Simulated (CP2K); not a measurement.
**A series of single points on YSb**

System: YSb (Fm-3m, 2 atoms in the cell).
Method: Kohn-Sham DFT of a periodic cell, PBEsol, GTH-PBE with UZH-DZVP basis, no spin polarisation (CP2K 2026.2).

The 6 runs differ only in the geometry, by an even scaling of the cell at fixed fractional positions. The structure derives from an entry of the Crystallography Open Database.

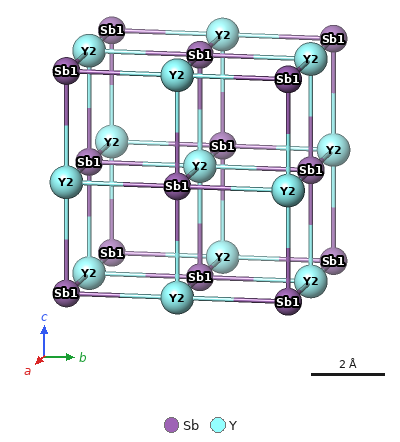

Figure 1. The structure of run 4 (ball-and-stick view of the cell 4 times as large as that of the calculation, set on its symmetry axes, seen slightly off an axis; atoms are numbered from 1 in the order of the input). An atom can appear more than once, as a periodic image.

## Input of run 4
```
&GLOBAL
  PROJECT ysb_eos
  RUN_TYPE ENERGY_FORCE
  PRINT_LEVEL LOW
&END GLOBAL
&FORCE_EVAL
  METHOD QS
  STRESS_TENSOR ANALYTICAL
  &DFT
    BASIS_SET_FILE_NAME BASIS_MOLOPT_UZH
    POTENTIAL_FILE_NAME POTENTIAL_UZH
    WFN_RESTART_FILE_NAME previous-RESTART.kp
    &MGRID
      CUTOFF 450
      REL_CUTOFF 60
      NGRIDS 4
    &END MGRID
    &QS
      METHOD GPW
      EPS_DEFAULT 1.0E-9
    &END QS
    &KPOINTS
      SCHEME MONKHORST-PACK 8 8 8
      GAMMA_CENTERED T
      SYMMETRY T
      SYMMETRY_BACKEND SPGLIB
    &END KPOINTS
    &SCF
      SCF_GUESS RESTART
      EPS_SCF 1.0E-6
      MAX_SCF 100
      ADDED_MOS 13
      CHOLESKY OFF
      EPS_EIGVAL 1.0E-7
      &DIAGONALIZATION ON
        ALGORITHM STANDARD
      &END DIAGONALIZATION
      &MIXING ON
        METHOD BROYDEN_MIXING
        ALPHA 0.4
        BETA 1.5
        NBUFFER 8
      &END MIXING
      &SMEAR ON
        METHOD FERMI_DIRAC
        ELECTRONIC_TEMPERATURE [K] 580.226
      &END SMEAR
    &END SCF
    &XC
      &XC_FUNCTIONAL
        &GGA_X_PBE_SOL
        &END GGA_X_PBE_SOL
        &GGA_C_PBE_SOL
        &END GGA_C_PBE_SOL
      &END XC_FUNCTIONAL
    &END XC
    &PRINT
      &KPOINTS ON
      &END KPOINTS
      &MULLIKEN ON
      &END MULLIKEN
      &MO ON
        ENERGIES T
        OCCUPATION_NUMBERS T
        &EACH
          QS_SCF 0
        &END EACH
        ADD_LAST NUMERIC
      &END MO
    &END PRINT
  &END DFT
  &SUBSYS
    &CELL
      A 4.4059785155 0.0000000000 0.0000000000
      B 2.2029892578 3.8156893230 0.0000000000
      C 2.2029892578 1.2718964410 3.5974663936
      PERIODIC XYZ
    &END CELL
    &COORD
      SCALED
      Sb  0.0000000000 0.0000000000 0.0000000000
      Y   0.5000000000 0.5000000000 0.5000000000
    &END COORD
    &KIND Sb
      BASIS_SET DZVP-MOLOPT-PBE-GTH-q5
      POTENTIAL GTH-PBE-q5
    &END KIND
    &KIND Y
      BASIS_SET DZVP-MOLOPT-PBE-GTH-q11
      POTENTIAL GTH-PBE-q11
    &END KIND
    &PRINT
      &ATOMIC_COORDINATES ON
      &END ATOMIC_COORDINATES
      &CELL ON
      &END CELL
    &END PRINT
  &END SUBSYS
  &PRINT
    &FORCES ON
    &END FORCES
    &STRESS_TENSOR ON
    &END STRESS_TENSOR
  &END PRINT
&END FORCE_EVAL
```

Command:
```bash
OMP_NUM_THREADS=2 cp2k.psmp -i ysb_eos.inp -o ysb_eos.out
```

Lattice vectors (Å) and fractional positions of run 4:
```
   4.405979    0.000000    0.000000
   2.202989    3.815689    0.000000
   2.202989    1.271896    3.597466
Sb  0.000000  0.000000  0.000000
Y   0.500000  0.500000  0.500000
```

Run 5 differs from it as follows:
```diff
-      A 4.4059785155 0.0000000000 0.0000000000
-      B 2.2029892578 3.8156893230 0.0000000000
-      C 2.2029892578 1.2718964410 3.5974663936
+      A 4.4345895673 0.0000000000 0.0000000000
+      B 2.2172947837 3.8404672207 0.0000000000
+      C 2.2172947837 1.2801557402 3.6208272195
```

## Results, with one run withheld

```tsv
run	volume per atom (Å³)	free energy per atom, from the lowest run given (meV)	pressure (GPa)
1	27.868	14.02	3.43
2	28.461	4.26	1.87
3	29.054	0.00	0.46
4	30.240	5.94	−1.98
5	30.833	?	?
6	31.426	28.24	−3.98
```

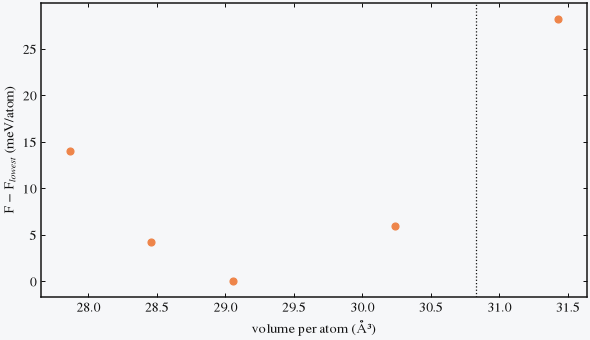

Figure 2. Free energy per atom of the runs given; the dotted line marks run 5.

What should run 5 give?

A cubic polynomial in V^(−2/3) (the Birch–Murnaghan form), fitted to the 5 runs given, misses them by under 0.01 meV per atom. With x = V^(−2/3) − 0.10506 Å⁻², it reads F = −0.21187 − 607.99 x + 1.1867e+06 x² − 4.7801e+05 x³ (meV per atom). At run 5 it gives 15.24 meV per atom, and the run itself gives 15.24. The slope of the fit gives a pressure −dF/dV of −3.03 GPa there, and the run prints −3.03 GPa. The fit has its minimum at 29.259 Å³ per atom, where V d²F/dV² gives 64 GPa: the bulk modulus at this level, since symmetry fixes the shape and the positions.

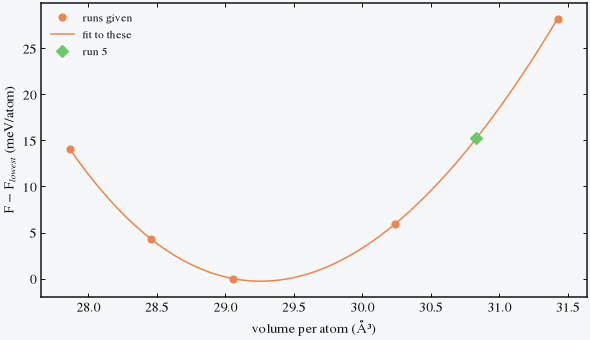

Figure 3. The fit and the withheld run.

## Some lines of the output (run 5)
```
[...]
 CELL| Volume [angstrom^3]:                                            61.665931
 CELL_REF| Volume [angstrom^3]:                                        61.665931
                        Smear method:                                FERMI_DIRAC
  Step     Update method      Time    Convergence         Total energy    Change
  Fermi energy:                                                 0.23353887034656
  Total energy:                                               -43.72192222044951
  Total energy (extrapolated to T->0):                        -43.72187364505091
 MO| E(Fermi):            0.233539 a.u.          6.354916 eV
```

Run times: 6 timed runs behind this (PBEsol single point; inputs of 2 atoms) needed 33 to 38 s of wall time each (median 35 s), on 2 threads of Arm Neoverse V1. The hosts were shared with other jobs.
